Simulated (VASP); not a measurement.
# RbCl: thermal expansion from first principles

RbCl, cubic, space group Fm3̄m (No. 225); a = 6.548 Å. Computed with PBEsol phonons from VASP in the quasi-harmonic approximation.

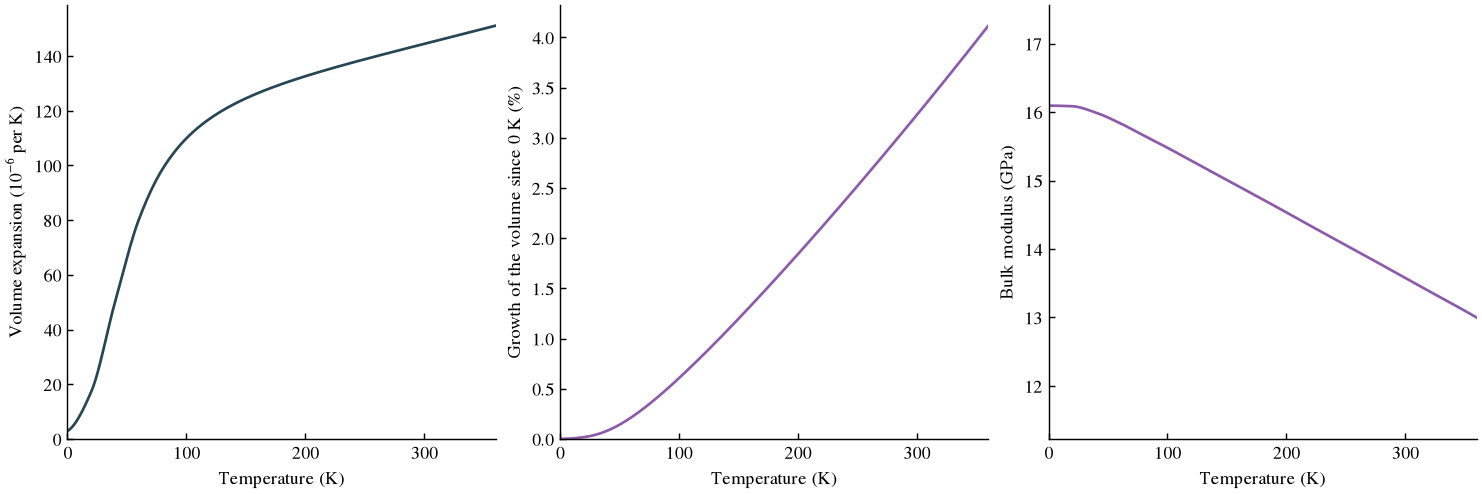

At 300 K the volume grows by 144.4 × 10⁻⁶ per kelvin, which is 48.1 × 10⁻⁶ for a length. From 0 to 360 K the volume grows by 4.11 % in all. The bulk modulus falls from 16.1 GPa near 0 K to 13.0 GPa at 360 K. The quasi-harmonic approximation behind this lets the phonons depend on the volume and on nothing else, which fails near melting.

Measured cost of this study's runs, whether or not they are used above (VASP, PBEsol, RbCl, cutoff 400 eV), all on 12 MPI ranks of Intel Xeon 6975P-C (Granite Rapids), shared host:

| run | atoms | k-mesh | supercell | runs | wall time |
| --- | --- | --- | --- | --- | --- |
| cell relaxation | 2 | 9×9×9 | – | 8 | 3.2 to 4 s each |
| finite displacements | 54 in the unit cell | 2×2×2 | 3×3×3 | 6 | 21 to 28 min each |
